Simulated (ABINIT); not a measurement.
## CSO: effective mass calculation (part 1 of 2)

CSO (3 atoms in the cell), computed with Kohn-Sham DFT of a periodic cell, LDA, PseudoDojo NC SR LDA v0.4 stringent, no spin polarisation (ABINIT 10.8.3).

The structure derives from a Materials Project entry.

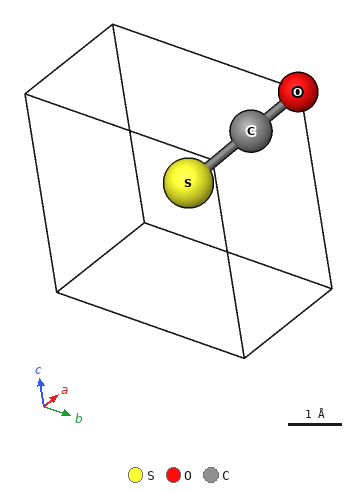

The structure (ball-and-stick view of the cell of the calculation, seen at an oblique angle). Near neighbours in the crystal (not all of them lie inside the picture): S has 1 C at 1.56 Å; O has 1 C at 1.18 Å; C has 1 O at 1.18 Å and 1 S at 1.56 Å.

## Input
```
ndtset 3

pp_dirpath "./"
pseudos "S.upf, O.upf, C.upf"

acell 3*1.0 Angstrom
rprim
     3.2939890256     1.9017854506     2.0235195782
    -3.2939890256     1.9017854506     2.0235195782
     0.0000000000    -3.8035709013     2.0235195782
ntypat 3
znucl 16 8 6
natom 3
typat 1 2 3
xred
   0.5410040000   0.5410040000   0.5410040000
   0.9914930000   0.9914930000   0.9914930000
   0.7977030000   0.7977030000   0.7977030000

ecut 42.0

ixc 7

occopt 1

nstep 80
diemac 6.0

iomode 3
prteig 0
prtebands 0

kptopt1 1
ngkpt1 5 5 5
nshiftk1 1
shiftk1 0.0 0.0 0.0
nband1 8
tolvrs1 1.0e-14
prtden1 1
prtwf1 0

kptopt2 0
nkpt2 2
kpt2
  0.4000000000 0.0 0.0
  -0.2000000000 0.2000000000 0.0
istwfk2 2*1
nband2 14
getden2 1
kptopt3 0
nkpt3 2
kpt3
  0.4000000000 0.0 0.0
  -0.2000000000 0.2000000000 0.0
istwfk3 2*1
nband3 14
getden3 1

iscf2 -2
nbdbuf2 2
tolwfr2 1.0e-20
nstep2 200

iscf3 -3
getwfk3 2
rfelfd3 2
rfdir3 1 1 1
nqpt3 1
qpt3 0.0 0.0 0.0
tolwfr3 1.0e-20
nbdbuf3 2
nstep3 200
efmas3 1
efmas_bands3 8 8 9 9
efmas_calc_dirs3 1
efmas_n_dirs3 5
efmas_dirs3
  1 0 0
  0 1 0
  0 0 1
  1 1 0
  1 1 1
efmas_ntheta3 40
prtwf3 0
prtden3 0
prtpot3 0
```

Hardware: 1 thread of Arm Neoverse V2, 24 GiB of memory available, shared host.

Launched with:
```bash
abinit run.abi > log 2>&1
```

## What the program printed
```
.Version 10.8.3 of ABINIT
 DATASET    1 : space group R3 m (#160); Bravais hR (rhombohedral)
================================================================================
 Values of the parameters that define the memory need for DATASET  1.
     intxc =       0    ionmov =       0      iscf =       7    lmnmax =       6
     lnmax =       6     mgfft =      48  mpssoang =       3    mqgrid =    3001
     natom =       3  nloc_mem =       1    nspden =       1   nspinor =       1
    nsppol =       1      nsym =       6    n1xccc =    2501    ntypat =       3
    occopt =       1   xclevel =       1
       mpw =        6689          nfft =      110592          nkpt =          19
================================================================================
================================================================================

 DATASET    2 : space group R3 m (#160); Bravais hR (rhombohedral)
================================================================================
 Values of the parameters that define the memory need for DATASET  2.
     intxc =       0    ionmov =       0      iscf =      -2    lmnmax =       6
     lnmax =       6     mgfft =      48  mpssoang =       3    mqgrid =    3001
     natom =       3  nloc_mem =       1    nspden =       1   nspinor =       1
    nsppol =       1      nsym =       6    n1xccc =    2501    ntypat =       3
    occopt =       1   xclevel =       1
       mpw =        6678          nfft =      110592          nkpt =           2
================================================================================
================================================================================

 DATASET    3 : space group R3 m (#160); Bravais hR (rhombohedral)
================================================================================
 Values of the parameters that define the memory need for DATASET  3 (RF).
     intxc =       0      iscf =      -3    lmnmax =      18     lnmax =       6
     mgfft =      48  mpssoang =       3    mqgrid =    3001     natom =       3
  nloc_mem =       1    nspden =       1   nspinor =       1    nsppol =       1
      nsym =       6    n1xccc =    2501    ntypat =       3    occopt =       1
   xclevel =       1
      nfft =      110592          nkpt =           2
================================================================================
================================================================================

--------------------------------------------------------------------------------
------------- Echo of variables that govern the present computation ------------
--------------------------------------------------------------------------------
 -outvars: echo values of preprocessed input variables --------
            acell      1.8897261259E+00  1.8897261259E+00  1.8897261259E+00 Bohr
              amu      3.20660000E+01  1.59994000E+01  1.20110000E+01
           diemac      6.00000000E+00
             ecut      4.20000000E+01 Hartree
           getden1          0
           getden2          1
           getden3          1
           getwfk1          0
           getwfk2          0
           getwfk3          2
             iscf1          7
             iscf2         -2
             iscf3         -3
              ixc           7
           jdtset        1    2    3
           kptopt1          1
           kptopt2          0
           kptopt3          0
         kptrlatt        5    0    0      0    5    0      0    0    5
          kptrlen1     4.07079018E+01
          kptrlen2     3.00000000E+01
          kptrlen3     3.00000000E+01
            natom           3
            nband1          8
            nband2         14
            nband3         14
           nbdbuf1          0
           nbdbuf2          2
           nbdbuf3          2
           ndtset           3
            ngfft          48      48      48
             nkpt1         19
             nkpt2          2
             nkpt3          2
             nqpt1          0
             nqpt2          0
             nqpt3          1
            nstep1         80
            nstep2        200
            nstep3        200
             nsym           6
           ntypat           3
        optdriver1          0
        optdriver2          0
        optdriver3          1
           prtden1          1
           prtden2          1
           prtden3          0
        prtebands           0
           prteig           0
            prtwf1          0
            prtwf2          1
            prtwf3          0
           rfelfd1          0
           rfelfd2          0
           rfelfd3          2
            rprim      3.2939890256E+00  1.9017854506E+00  2.0235195782E+00
                      -3.2939890256E+00  1.9017854506E+00  2.0235195782E+00
                       0.0000000000E+00 -3.8035709013E+00  2.0235195782E+00
           shiftk1     0.00000000E+00  0.00000000E+00  0.00000000E+00
           shiftk2     5.00000000E-01  5.00000000E-01  5.00000000E-01
           shiftk3     5.00000000E-01  5.00000000E-01  5.00000000E-01
          spgroup         160
           tolvrs1     1.00000000E-14
           tolvrs2     0.00000000E+00
           tolvrs3     0.00000000E+00
           tolwfr1     0.00000000E+00
           tolwfr2     1.00000000E-20
           tolwfr3     1.00000000E-20
            typat      1  2  3
           useylm1          0
           useylm2          0
           useylm3          1
           xangst     -7.1305947445E-17 -5.4100597526E-11  3.2841965577E+00
                       6.1499139718E-17 -9.9149541113E-11  6.0189164914E+00
                       1.6834535634E-16 -7.9769947503E-11  4.8425029143E+00
            xcart     -1.3474871182E-16 -1.0223531257E-10  6.2062320376E+00
                       1.1621653105E-16 -1.8736547821E-10  1.1374103744E+01
                       3.1812661805E-16 -1.5074335386E-10  9.1510042719E+00
             xred      5.4100400000E-01  5.4100400000E-01  5.4100400000E-01
                       9.9149300000E-01  9.9149300000E-01  9.9149300000E-01
                       7.9770300000E-01  7.9770300000E-01  7.9770300000E-01
            znucl       16.00000    8.00000    6.00000

================================================================================

 chkinp: Checking input parameters for consistency, jdtset=   1.

 chkinp: Checking input parameters for consistency, jdtset=   2.

 chkinp: Checking input parameters for consistency, jdtset=   3.

================================================================================
== DATASET  1 ==================================================================

--- !DatasetInfo
iteration_state: {dtset: 1, }
dimensions: {natom: 3, nkpt: 19, mband: 8, nsppol: 1, nspinor: 1, nspden: 1, mpw: 6689, }
cutoff_energies: {ecut:  42.0, pawecutdg:  -1.0, }
electrons: {nelect:   1.60000000E+01, charge:   0.00000000E+00, occopt:   1.00000000E+00, tsmear:   1.00000000E-02, }
meta: {optdriver: 0, ionmov: 0, optcell: 0, iscf: 7, paral_kgb: 0, }
...

 Exchange-correlation functional for the present dataset will be:
  LDA: Perdew-Wang 92 LSD fit to Ceperley-Alder data - ixc=7
  J.P.Perdew and Y.Wang, PRB 45, 13244 (1992)

 Real(R)+Recip(G) space primitive vectors, cartesian coordinates (Bohr,Bohr^-1):
 R(1)=  6.2247371  3.5938537  3.8238978  G(1)=  0.0803247  0.0463755  0.0871711
 R(2)= -6.2247371  3.5938537  3.8238978  G(2)= -0.0803247  0.0463755  0.0871711
 R(3)=  0.0000000 -7.1877073  3.8238978  G(3)=  0.0000000 -0.0927509  0.0871711
 Unit cell volume ucvol=  5.1326179E+02 bohr^3
 Angles (23,13,12)=  9.97359550E+01  9.97359550E+01  9.97359550E+01 degrees

 getcut: wavevector=  0.0000  0.0000  0.0000  ngfft=  48  48  48
         ecut(hartree)=     42.000   => boxcut(ratio)=   2.02091

--- Pseudopotential description ------------------------------------------------
- pspini: atom type   1  psp file is ./S.upf
  16.00000   6.00000  180309                  znucl, zion, pspdat
12 -1012 2 -1 1132                            pspcod,pspxc,lmax,lloc,mmax
     nproj     2     2     2

- pspini: atom type   2  psp file is ./O.upf
   8.00000   6.00000  201201                  znucl, zion, pspdat
12 -1012 2 -1 926                             pspcod,pspxc,lmax,lloc,mmax
     nproj     2     2     1

- pspini: atom type   3  psp file is ./C.upf
   6.00000   4.00000  180309                  znucl, zion, pspdat
12 -1012 1 -1 1234                            pspcod,pspxc,lmax,lloc,mmax
     nproj     2     2     0

   3.07884153E+02                                ecore*ucvol(ha*bohr**3)
--------------------------------------------------------------------------------

================================================================================

--- !BeginCycle
iteration_state: {dtset: 1, }
solver: {iscf: 7, nstep: 80, nline: 4, wfoptalg: 0, }
tolerances: {tolvrs: 1.00E-14, }
...

     iter   Etot(hartree)      deltaE(h)  residm     vres2
 ETOT  1  -33.359145173142    -3.336E+01 1.096E-01 1.428E+02
 ETOT  2  -33.505363896583    -1.462E-01 1.142E-03 3.518E+02
 ETOT  3  -33.566031399571    -6.067E-02 6.437E-04 1.363E+01
 ETOT  4  -33.565604736806     4.267E-04 1.093E-05 1.152E+01
 ETOT  5  -33.567064015171    -1.459E-03 7.097E-05 4.702E+00
 ETOT  6  -33.567701787497    -6.378E-04 9.962E-06 2.287E-01
 ETOT  7  -33.567743521459    -4.173E-05 1.601E-06 3.484E-02
 ETOT  8  -33.567748571686    -5.050E-06 1.125E-07 1.862E-04
 ETOT  9  -33.567748601161    -2.947E-08 5.934E-09 9.983E-05
 ETOT 10  -33.567748615342    -1.418E-08 2.569E-10 1.654E-05
 ETOT 11  -33.567748617658    -2.316E-09 3.192E-11 1.390E-07
 ETOT 12  -33.567748617681    -2.299E-11 1.040E-12 8.149E-09
 ETOT 13  -33.567748617682    -1.840E-12 6.897E-14 1.549E-09
 ETOT 14  -33.567748617682     4.263E-14 3.686E-15 2.299E-10
 ETOT 15  -33.567748617682     2.558E-13 4.908E-16 3.746E-13
 ETOT 16  -33.567748617683    -1.059E-12 4.735E-18 1.042E-13
 ETOT 17  -33.567748617682     1.052E-12 2.982E-19 3.769E-14
 ETOT 18  -33.567748617683    -6.608E-13 1.891E-19 1.999E-15

 At SCF step   18       vres2   =  2.00E-15 < tolvrs=  1.00E-14 =>converged.

 Cartesian components of stress tensor (hartree/bohr^3)
  sigma(1 1)=  3.23369996E-05  sigma(3 2)=  1.97851561E-14
  sigma(2 2)=  3.23369996E-05  sigma(3 1)=  0.00000000E+00
  sigma(3 3)=  1.65838375E-04  sigma(2 1)=  0.00000000E+00

--- !ResultsGS
iteration_state: {dtset: 1, }
comment   : Summary of ground state results
lattice_vectors:
- [  6.2247371,   3.5938537,   3.8238978, ]
- [ -6.2247371,   3.5938537,   3.8238978, ]
- [  0.0000000,  -7.1877073,   3.8238978, ]
lattice_lengths: [   8.14158,    8.14158,    8.14158, ]
lattice_angles: [ 99.736,  99.736,  99.736, ] # degrees, (23, 13, 12)
lattice_volume:   5.1326179E+02
convergence: {deltae: -6.608E-13, res2:  1.999E-15, residm:  1.891E-19, diffor: null, }
etotal    :  -3.35677486E+01
entropy   :   0.00000000E+00
fermie    :  -1.10036787E-01
cartesian_stress_tensor: # hartree/bohr^3
- [  3.23369996E-05,   0.00000000E+00,   0.00000000E+00, ]
- [  0.00000000E+00,   3.23369996E-05,   1.97851561E-14, ]
- [  0.00000000E+00,   1.97851561E-14,   1.65838375E-04, ]
pressure_GPa:  -2.2606E+00
xred      :
- [  5.4100E-01,   5.4100E-01,   5.4100E-01,  S]
- [  9.9149E-01,   9.9149E-01,   9.9149E-01,  O]
- [  7.9770E-01,   7.9770E-01,   7.9770E-01,  C]
cartesian_forces: # hartree/bohr
- [  1.11600393E-19,   1.36697789E-19,   3.02838941E-03, ]
- [ -3.80400655E-19,  -1.59228148E-19,  -2.46203920E-02, ]
- [  2.68800262E-19,   2.25303592E-20,   2.15920026E-02, ]
force_length_stats: {min:   3.02838941E-03, max:   2.46203920E-02, mean:   1.64135947E-02, }
...

 Integrated electronic density in atomic spheres:
 ------------------------------------------------
 Atom  Sphere_radius  Integrated_density
    1        2.00000          4.02220837
    2        2.00000          6.50254143
    3        2.00000          5.08621280
================================================================================

 ----iterations are completed or convergence reached----

 Mean square residual over all n,k,spin=   97.808E-21; max=  18.912E-20
 reduced coordinates (array xred) for    3 atoms
       0.541004000000      0.541004000000      0.541004000000
       0.991493000000      0.991493000000      0.991493000000
       0.797703000000      0.797703000000      0.797703000000
 rms dE/dt=  7.2605E-02; max dE/dt=  9.4146E-02; dE/dt below (all hartree)
    1      -0.011579631015     -0.011579631015     -0.011579631015
    2       0.094146483764      0.094146483764      0.094146483764
    3      -0.082564990901     -0.082564990901     -0.082564990901

 cartesian coordinates (angstrom) at end:
    1     -0.00000000000000    -0.00000000005410     3.28419655765354
    2      0.00000000000000    -0.00000000009915     6.01891649144476
    3      0.00000000000000    -0.00000000007977     4.84250291426662

 cartesian forces (hartree/bohr) at end:
    1      0.00000000000000     0.00000000000000     0.00302838940701
    2     -0.00000000000000    -0.00000000000000    -0.02462039200489
    3      0.00000000000000     0.00000000000000     0.02159200259789
 frms,max,avg= 1.0962306E-02 2.4620392E-02   0.000E+00  0.000E+00 -1.623E-07 h/b

 cartesian forces (eV/Angstrom) at end:
    1      0.00000000000000     0.00000000000000     0.15572604453729
    2     -0.00000000000000    -0.00000000000000    -1.26603145982777
    3      0.00000000000000     0.00000000000000     1.11030541529048
 frms,max,avg= 5.6370445E-01 1.2660315E+00   0.000E+00  0.000E+00 -8.346E-06 e/A
 length scales=  1.889726125908  1.889726125908  1.889726125908 bohr
              =  1.000000000000  1.000000000000  1.000000000000 angstroms
 Fermi (or HOMO) energy (hartree) =  -0.11004   Average Vxc (hartree)=  -0.26829
 Eigenvalues (hartree) for nkpt=  19  k points:
 kpt#   1, nband=  8, wtk=  0.00800, kpt=  0.0000  0.0000  0.0000 (reduced coord)
  -0.87657   -0.59787   -0.34168   -0.26249   -0.26249   -0.25798   -0.11467   -0.11467
 prteigrs : prtvol=0 or 1, do not print more k-points.

--- !EnergyTerms
iteration_state     : {dtset: 1, }
comment             : Components of total free energy in Hartree
kinetic             :  1.89208171963634E+01
hartree             :  1.30278777456638E+01
xc                  : -9.22835559647257E+00
Ewald energy        : -1.59862173059745E+01
psp_core            :  5.99857930377534E-01
local_psp           : -3.94248896014516E+01
non_local_psp       : -1.47683898618877E+00
total_energy        : -3.35677486176827E+01
total_energy_eV     : -9.13424973043760E+02
band_energy         : -5.70479713584403E+00
...

 Cartesian components of stress tensor (hartree/bohr^3)
  sigma(1 1)=  3.23369996E-05  sigma(3 2)=  1.97851561E-14
  sigma(2 2)=  3.23369996E-05  sigma(3 1)=  0.00000000E+00
  sigma(3 3)=  1.65838375E-04  sigma(2 1)=  0.00000000E+00

-Cartesian components of stress tensor (GPa)         [Pressure= -2.2606E+00 GPa]
- sigma(1 1)=  9.51387374E-01  sigma(3 2)=  5.82099390E-10
- sigma(2 2)=  9.51387374E-01  sigma(3 1)=  0.00000000E+00
- sigma(3 3)=  4.87913343E+00  sigma(2 1)=  0.00000000E+00

================================================================================
== DATASET  2 ==================================================================

--- !DatasetInfo
iteration_state: {dtset: 2, }
dimensions: {natom: 3, nkpt: 2, mband: 14, nsppol: 1, nspinor: 1, nspden: 1, mpw: 6678, }
cutoff_energies: {ecut:  42.0, pawecutdg:  -1.0, }
electrons: {nelect:   1.60000000E+01, charge:   0.00000000E+00, occopt:   1.00000000E+00, tsmear:   1.00000000E-02, }
meta: {optdriver: 0, ionmov: 0, optcell: 0, iscf: -2, paral_kgb: 0, }
...
```
